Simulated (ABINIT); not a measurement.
# Positron calculation of BP (part 1 of 2)

The run: positron calculation of BP (F-43m, 2 atoms in the cell). Method and program: Kohn-Sham DFT of a periodic cell, LDA, JTH PAW LDA v2.0, no spin polarisation (ABINIT 10.8.3).

The structure derives from an entry of the Crystallography Open Database.

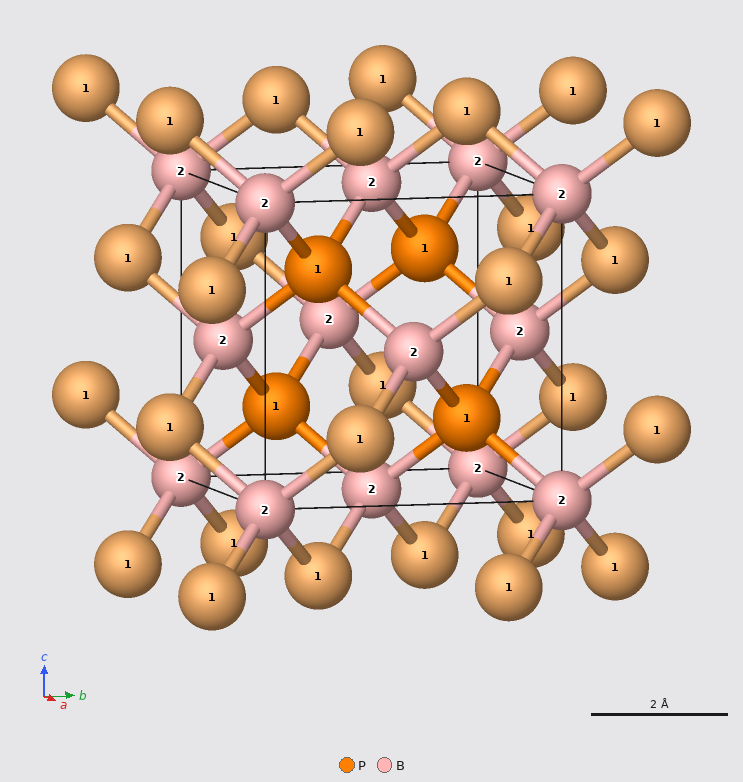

The structure as given in the input (ball-and-stick view of the cell 4 times as large as that of the calculation, set on its symmetry axes, seen slightly off an axis; neighbours outside the cell are drawn fainter; atoms are numbered from 1 in the order of the input).

Input
```
ndtset 2

pp_dirpath "./"
pseudos "P.LDA_PW-JTH.xml, B.LDA_PW-JTH.xml"

acell 3*1.0 Angstrom
rprim
     0.0000000000     2.2690000000     2.2690000000
     2.2690000000     0.0000000000     2.2690000000
     2.2690000000     2.2690000000     0.0000000000
ntypat 2
znucl 15 5
natom 2
typat 1 2
xred
            3/4            3/4            3/4
            0.0            0.0            0.0

ecut 408.170794 eV
pawecutdg 30.0

ixc 7

nstep 80

iomode 3
prteig 0
prtebands 0
prtwf 0

kptopt1 1
ngkpt1 7 7 7
nshiftk1 1
shiftk1 0.0 0.0 0.0
nband1 8
occopt1 3
tsmear1 0.05 eV
tolvrs1 1.0e-10
prtden1 1

positron2 1
ixcpositron2 3
getden2 1
kptopt2 0
nkpt2 1
kpt2 0.0 0.0 0.0
nband2 1
occopt2 2
occ2 1.0
posocc2 1.0
toldfe2 1.0e-9
optforces2 0
optstress2 0
prtden2 0
```

Machine: 1 thread of Arm Neoverse V2, 24 GiB of memory available, shared host.

Launched with:
```bash
abinit run.abi > log 2>&1
```

Output
```
.Version 10.8.3 of ABINIT
 DATASET    1 : space group F-4 3 m (#216); Bravais cF (face-center cubic)
================================================================================
 Values of the parameters that define the memory need for DATASET  1.
     intxc =       0    ionmov =       0      iscf =      17    lmnmax =       8
     lnmax =       4     mgfft =      24  mpssoang =       2    mqgrid =    3001
     natom =       2  nloc_mem =       2    nspden =       1   nspinor =       1
    nsppol =       1      nsym =      24    n1xccc =       1    ntypat =       2
    occopt =       3   xclevel =       1
       mpw =         452          nfft =       13824          nkpt =          20
 PAW method is used; the additional fine FFT grid is defined by:
   mgfftf=        30    nfftf =     27000
================================================================================
================================================================================

 DATASET    2 : space group F-4 3 m (#216); Bravais cF (face-center cubic)
================================================================================
 Values of the parameters that define the memory need for DATASET  2.
     intxc =       0    ionmov =       0      iscf =      17    lmnmax =       8
     lnmax =       4     mgfft =      24  mpssoang =       2    mqgrid =    3001
     natom =       2  nloc_mem =       2    nspden =       1   nspinor =       1
    nsppol =       1      nsym =      24    n1xccc =       1    ntypat =       2
    occopt =       2   xclevel =       1
       mpw =         206          nfft =       13824          nkpt =           1
 PAW method is used; the additional fine FFT grid is defined by:
   mgfftf=        30    nfftf =     27000
================================================================================
================================================================================

--------------------------------------------------------------------------------
------------- Echo of variables that govern the present computation ------------
--------------------------------------------------------------------------------
 -outvars: echo values of preprocessed input variables --------
            acell      1.8897261259E+00  1.8897261259E+00  1.8897261259E+00 Bohr
              amu      3.09737620E+01  1.08110000E+01
             ecut      1.50000000E+01 Hartree
           getden1          0
           getden2          1
              ixc           7
      ixcpositron1          1
      ixcpositron2          3
           jdtset        1    2
           kptopt1          1
           kptopt2          0
         kptrlatt        7    0    0      0    7    0      0    0    7
          kptrlen1     4.24469413E+01
          kptrlen2     3.00000000E+01
            natom           2
            nband1          8
            nband2          1
           ndtset           2
            ngfft          24      24      24
          ngfftdg          30      30      30
             nkpt1         20
             nkpt2          1
            nstep          80
             nsym          24
           ntypat           2
           occopt1          3
           occopt2          2
        optforces1          2
        optforces2          0
        optstress1          1
        optstress2          0
        pawecutdg      3.00000000E+01 Hartree
         positron1          0
         positron2          1
           prtden1          1
           prtden2          0
        prtebands           0
           prteig           0
            prtwf           0
            rprim      0.0000000000E+00  2.2690000000E+00  2.2690000000E+00
                       2.2690000000E+00  0.0000000000E+00  2.2690000000E+00
                       2.2690000000E+00  2.2690000000E+00  0.0000000000E+00
           shiftk1     0.00000000E+00  0.00000000E+00  0.00000000E+00
           shiftk2     5.00000000E-01  5.00000000E-01  5.00000000E-01
          spgroup         216
           toldfe1     0.00000000E+00 Hartree
           toldfe2     1.00000000E-09 Hartree
           tolvrs1     1.00000000E-10
           tolvrs2     0.00000000E+00
           tsmear1     1.83746611E-03 Hartree
           tsmear2     1.00000000E-02 Hartree
            typat      1  2
           useylm           1
           xangst      3.4035000000E+00  3.4035000000E+00  3.4035000000E+00
                       0.0000000000E+00  0.0000000000E+00  0.0000000000E+00
            xcart      6.4316828695E+00  6.4316828695E+00  6.4316828695E+00
                       0.0000000000E+00  0.0000000000E+00  0.0000000000E+00
             xred      7.5000000000E-01  7.5000000000E-01  7.5000000000E-01
                       0.0000000000E+00  0.0000000000E+00  0.0000000000E+00
            znucl       15.00000    5.00000

================================================================================

 chkinp: Checking input parameters for consistency, jdtset=   1.

 chkinp: Checking input parameters for consistency, jdtset=   2.

================================================================================
== DATASET  1 ==================================================================

--- !DatasetInfo
iteration_state: {dtset: 1, }
dimensions: {natom: 2, nkpt: 20, mband: 8, nsppol: 1, nspinor: 1, nspden: 1, mpw: 452, }
cutoff_energies: {ecut:  15.0, pawecutdg:  30.0, }
electrons: {nelect:   8.00000000E+00, charge:   0.00000000E+00, occopt:   3.00000000E+00, tsmear:   1.83746611E-03, }
meta: {optdriver: 0, ionmov: 0, optcell: 0, iscf: 17, paral_kgb: 0, }
...

 Exchange-correlation functional for the present dataset will be:
  LDA: Perdew-Wang 92 LSD fit to Ceperley-Alder data - ixc=7
  J.P.Perdew and Y.Wang, PRB 45, 13244 (1992)

 Real(R)+Recip(G) space primitive vectors, cartesian coordinates (Bohr,Bohr^-1):
 R(1)=  0.0000000  4.2877886  4.2877886  G(1)= -0.1166102  0.1166102  0.1166102
 R(2)=  4.2877886  0.0000000  4.2877886  G(2)=  0.1166102 -0.1166102  0.1166102
 R(3)=  4.2877886  4.2877886  0.0000000  G(3)=  0.1166102  0.1166102 -0.1166102
 Unit cell volume ucvol=  1.5766311E+02 bohr^3
 Angles (23,13,12)=  6.00000000E+01  6.00000000E+01  6.00000000E+01 degrees

 Coarse grid specifications (used for wave-functions):

 getcut: wavevector=  0.0000  0.0000  0.0000  ngfft=  24  24  24
         ecut(hartree)=     15.000   => boxcut(ratio)=   2.27014

 getcut : COMMENT -
  Note that boxcut > 2.2 ; recall that boxcut=Gcut(box)/Gcut(sphere) = 2
  is sufficient for exact treatment of convolution.
  Such a large boxcut is a waste : you could raise ecut
  e.g. ecut=   19.325713 Hartrees makes boxcut=2

 Fine grid specifications (used for densities):

 getcut: wavevector=  0.0000  0.0000  0.0000  ngfft=  30  30  30
         ecut(hartree)=     30.000   => boxcut(ratio)=   2.00877

--- Pseudopotential description ------------------------------------------------
- pspini: atom type   1  psp file is ./P.LDA_PW-JTH.xml
 Pseudopotential format is: paw10
 basis_size (lnmax)=  4 (lmn_size=  8), orbitals=   0   0   1   1
 Spheres core radius: rc_sph= 1.60765221
 Shapefunction is SIN type: shapef(r)=[sin(pi*r/rshp)/(pi*r/rshp)]**2
 Radius for shape functions =  1.60765221
 Compensation charge density is not taken into account in XC energy/potential

- pspini: atom type   2  psp file is ./B.LDA_PW-JTH.xml
 Pseudopotential format is: paw10
 basis_size (lnmax)=  4 (lmn_size=  8), orbitals=   0   0   1   1
 Spheres core radius: rc_sph= 1.70616958
 Shapefunction is SIN type: shapef(r)=[sin(pi*r/rshp)/(pi*r/rshp)]**2
 Radius for shape functions =  1.40269776
 Compensation charge density is not taken into account in XC energy/potential

   3.19188998E+01                                ecore*ucvol(ha*bohr**3)
--------------------------------------------------------------------------------

================================================================================

--- !BeginCycle
iteration_state: {dtset: 1, }
solver: {iscf: 17, nstep: 80, nline: 4, wfoptalg: 10, }
tolerances: {tolvrs: 1.00E-10, }
...

     iter   Etot(hartree)      deltaE(h)  residm     nres2
 ETOT  1  -9.6091651494460    -9.609E+00 1.611E-01 4.784E+00
 ETOT  2  -9.6205746557175    -1.141E-02 1.858E-03 4.663E-01
 ETOT  3  -9.6178863313619     2.688E-03 1.734E-04 3.367E-02
 ETOT  4  -9.6177231016866     1.632E-04 1.857E-05 1.792E-03
 ETOT  5  -9.6177310121372    -7.910E-06 9.955E-07 2.121E-04
 ETOT  6  -9.6177292423185     1.770E-06 2.876E-07 6.742E-06
 ETOT  7  -9.6177292398795     2.439E-09 2.391E-08 4.385E-07
 ETOT  8  -9.6177292408063    -9.268E-10 6.271E-09 1.178E-07
 ETOT  9  -9.6177292402416     5.648E-10 7.994E-10 9.002E-09
 ETOT 10  -9.6177292401862     5.539E-11 2.217E-10 5.363E-11

 At SCF step   10       nres2   =  5.36E-11 < tolvrs=  1.00E-10 =>converged.

 Cartesian components of stress tensor (hartree/bohr^3)
  sigma(1 1)=  1.80478703E-04  sigma(3 2)=  0.00000000E+00
  sigma(2 2)=  1.80478703E-04  sigma(3 1)=  0.00000000E+00
  sigma(3 3)=  1.80478703E-04  sigma(2 1)=  0.00000000E+00

--- !ResultsGS
iteration_state: {dtset: 1, }
comment   : Summary of ground state results
lattice_vectors:
- [  0.0000000,   4.2877886,   4.2877886, ]
- [  4.2877886,   0.0000000,   4.2877886, ]
- [  4.2877886,   4.2877886,   0.0000000, ]
lattice_lengths: [   6.06385,    6.06385,    6.06385, ]
lattice_angles: [ 60.000,  60.000,  60.000, ] # degrees, (23, 13, 12)
lattice_volume:   1.5766311E+02
convergence: {deltae:  5.539E-11, res2:  5.363E-11, residm:  2.217E-10, diffor: null, }
etotal    :  -9.61772924E+00
entropy   :   0.00000000E+00
fermie    :   3.28730171E-01
cartesian_stress_tensor: # hartree/bohr^3
- [  1.80478703E-04,   0.00000000E+00,   0.00000000E+00, ]
- [  0.00000000E+00,   1.80478703E-04,   0.00000000E+00, ]
- [  0.00000000E+00,   0.00000000E+00,   1.80478703E-04, ]
pressure_GPa:  -5.3099E+00
xred      :
- [  7.5000E-01,   7.5000E-01,   7.5000E-01,  P]
- [  0.0000E+00,   0.0000E+00,   0.0000E+00,  B]
cartesian_forces: # hartree/bohr
- [ -2.45304665E-31,  -2.45304665E-31,   7.35913994E-31, ]
- [  2.45304665E-31,   2.45304665E-31,  -7.35913994E-31, ]
force_length_stats: {min:   8.13583532E-31, max:   8.13583532E-31, mean:   8.13583532E-31, }
...

 Integrated electronic density in atomic spheres:
 ------------------------------------------------
 Atom  Sphere_radius  Integrated_density
    1        1.60765          1.63396871
    2        1.70617          1.85682279

================================================================================

 ----iterations are completed or convergence reached----

 Mean square residual over all n,k,spin=   33.104E-13; max=  22.167E-11
 reduced coordinates (array xred) for    2 atoms
       0.750000000000      0.750000000000      0.750000000000
       0.000000000000      0.000000000000      0.000000000000
 rms dE/dt=  2.9750E-30; max dE/dt=  4.2073E-30; dE/dt below (all hartree)
    1      -0.000000000000     -0.000000000000      0.000000000000
    2       0.000000000000      0.000000000000      0.000000000000

 cartesian coordinates (angstrom) at end:
    1      3.40350000000000     3.40350000000000     3.40350000000000
    2      0.00000000000000     0.00000000000000     0.00000000000000

 cartesian forces (hartree/bohr) at end:
    1     -0.00000000000000    -0.00000000000000     0.00000000000000
    2      0.00000000000000     0.00000000000000    -0.00000000000000
 frms,max,avg= 4.6972267E-31 7.3591399E-31   0.000E+00  0.000E+00  0.000E+00 h/b
```
